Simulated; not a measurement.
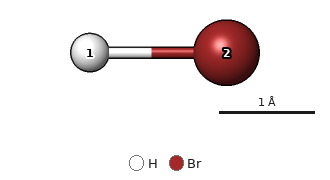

*The structure as given in the input (ball-and-stick view, seen at a tilt; atoms are numbered from 1 in the order of the input).*

Bond lengths as drawn: Br–H 1.44 Å.

Geometry relaxation of HBr

The run: geometry relaxation of HBr. Method and program: RKS PBE0-D4/def2-TZVP.

Figures and captions count atoms from 1; the log counts them from 0 in places.

**Input file**
```yaml
crystal:
  periodic: [false, false, false]
  atoms:
    - {symbol: H, position_ang: [-1.954371, 0.852901, 0.216699]}
    - {symbol: Br, position_ang: [-3.097817, 1.561604, 0.724774]}
basis:
  gaussian: {orbitals: def2-TZVP}
hamiltonian: {xc: pbe0, dispersion: d4}
relax: {f_tol: 0.005, max_steps: 200}
```

Hardware: 4 threads of Intel Xeon @ 2.50GHz, 180 GiB of memory available, shared host.

Run as:
```bash
dft run in.yaml --threads 4 --pin off --events-out ev --progress --plain --max-ram 9574MiB
```

**The program's output**
```
Functional definition: PBE0
  name "PBE0"
  cite "Adamo & Barone, J. Chem. Phys. 110, 6158 (1999) doi:10.1063/1.478522"
  cite "Perdew, Burke & Ernzerhof, Phys. Rev. Lett. 77, 3865 (1996) doi:10.1103/PhysRevLett.77.3865"
  parent pbe
  parameter a = 0.25
  parameter kappa = 0.804
  parameter beta = 0.06672455060314922
  exchange = (1 - a)*pbe_x(kappa = kappa, mu = beta*pi^2/3) + a*exact_x
  correlation = pbe_c(beta = beta)
457 factors; their error is unknown
mean field evaluation 1: about -70054.0244 eV, gradient 6.5e0 eV
mean field evaluation 2: about -70054.0900 eV, gradient 3.7e0 eV
mean field evaluation 4: about -70054.1293 eV, gradient 6.9e-2 eV
mean field evaluation 8: about -70054.5689 eV, gradient 3.0e-3 eV
mean field -70054.56892016 eV, -2574.4579231235 hartree, gradient 2.6e-5 eV, S^2 0.000000; 0 other end points of the search recorded, 0 dependent functions left out
the calculation of the forces begins
reference -70054.56893745 eV, -2574.4579237590 hartree; 18, 18 occupied and 36, 36 virtual orbitals, 457 factors
relax step   1: F+E_penalty+E_count = -70054.57444525 eV  Δ(F+E_penalty+E_count) = +0.000e0 eV  max|allowed force component| = 3.461e-1 eV/Å  Δτ_max = 0.0000 Å  (23 SCF iters, accepted)
these checks for a lower state are left out or cut short: starts, cluster_reference, orbital_swaps, neighbouring_geometries, increment
457 factors; their error is unknown
mean field evaluation 16: about -70054.1321 eV, gradient 8.1e-4 eV
mean field -70054.57267949 eV, -2574.4580612766 hartree, gradient 9.2e-6 eV, S^2 0.000000; 0 other end points of the search recorded, 0 dependent functions left out
the calculation of the forces begins
reference -70054.57269677 eV, -2574.4580619116 hartree; 18, 18 occupied and 36, 36 virtual orbitals, 457 factors
relax step   2: F+E_penalty+E_count = -70054.57819975 eV  Δ(F+E_penalty+E_count) = -3.754e-3 eV  max|allowed force component| = 5.761e-2 eV/Å  Δτ_max = 0.0073 Å  (28 SCF iters, accepted)
these checks for a lower state are left out or cut short: starts, cluster_reference, orbital_swaps, neighbouring_geometries, increment
457 factors; their error is unknown
mean field -70054.57278215 eV, -2574.4580650491 hartree, gradient 9.1e-6 eV, S^2 0.000000; 0 other end points of the search recorded, 0 dependent functions left out
the calculation of the forces begins
reference -70054.57279943 eV, -2574.4580656840 hartree; 18, 18 occupied and 36, 36 virtual orbitals, 457 factors
relax step   3: F+E_penalty+E_count = -70054.57830146 eV  Δ(F+E_penalty+E_count) = -1.017e-4 eV  max|allowed force component| = 8.472e-4 eV/Å  Δτ_max = 0.0014 Å  (29 SCF iters, accepted)
457 factors; their error is unknown
mean field evaluation 32: about -70054.1322 eV, gradient 1.2e-4 eV
```

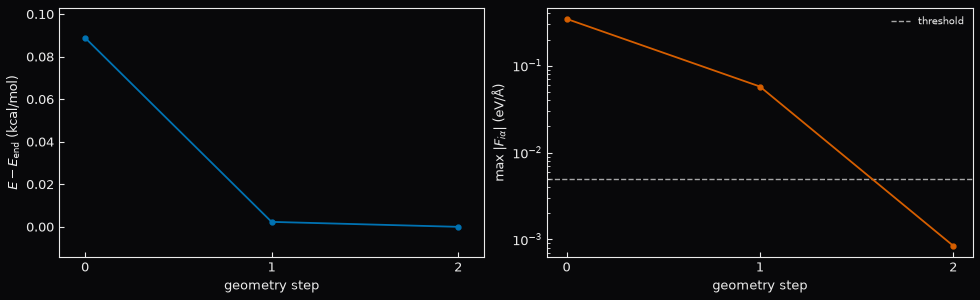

*Progress of the relaxation, step by step (the first geometry is step 0 here and step 1 in the log).*

The largest moves after the best rigid fit, 0.009 Å, are those of H1 and Br2. By element the largest moves are H 0.009 Å, Br 0.009 Å. Among the contacts that change: H1–Br2 1.438 → 1.421 Å. After 2 geometry steps the energy has fallen by 0.09 kcal/mol. The largest force component goes from 0.35 to 0.00085 eV/Å. (Atoms are counted from 1 in the order of the input.)

```
mean field -70054.57278215 eV, -2574.4580650491 hartree, gradient 9.1e-6 eV, S^2 0.000000; 1 other end points of the search recorded, 0 dependent functions left out
the calculation of the forces begins
reference -70054.57279943 eV, -2574.4580656840 hartree; 18, 18 occupied and 36, 36 virtual orbitals, 457 factors
Total energy: -70054.57831873 eV, -2574.4582685148 hartree
Atom 0 at    -1.961329     0.857214     0.219791 Å, force     0.000847    -0.000525    -0.000376 eV/Å
Atom 1 at    -3.090859     1.557291     0.721682 Å, force    -0.000847     0.000525     0.000376 eV/Å
Dipole moment:     0.157707    -0.097746    -0.070075 e Å
```

**Trajectory as extended XYZ (Å, eV, eV/Å), 3 frames, from step=1 to step=3**
```
2
Properties=species:S:1:pos:R:3:forces:R:3 step=1 energy=-70054.57445
H    -1.9544    0.8529    0.2167   -0.3461   0.2145   0.1538
Br   -3.0978    1.5616    0.7248    0.3461  -0.2145  -0.1538
2
Properties=species:S:1:pos:R:3:forces:R:3 step=2 energy=-70054.57820
H    -1.9602    0.8565    0.2193   -0.0576   0.0357   0.0256
Br   -3.0920    1.5580    0.7222    0.0576  -0.0357  -0.0256
2
Properties=species:S:1:pos:R:3:forces:R:3 step=3 energy=-70054.57830
H    -1.9613    0.8572    0.2198    0.0008  -0.0005  -0.0004
Br   -3.0909    1.5573    0.7217   -0.0008   0.0005   0.0004
```

**Key numbers**

| quantity | value |
| --- | --- |
| outcome | converged |
| total energy | −70054.5783 eV |
| mean-field energy | −70054.5728 eV |
| dispersion energy | −0.0055 eV |
| SCF solution under orbital rotations | stable |
| largest force (length of the vector) at the end | 0.001 eV/Å |
| dipole moment | 0.95 D |
| wall time | 3.3 s (CPU time 6.3 s) |
| peak memory | 0.43 GiB |
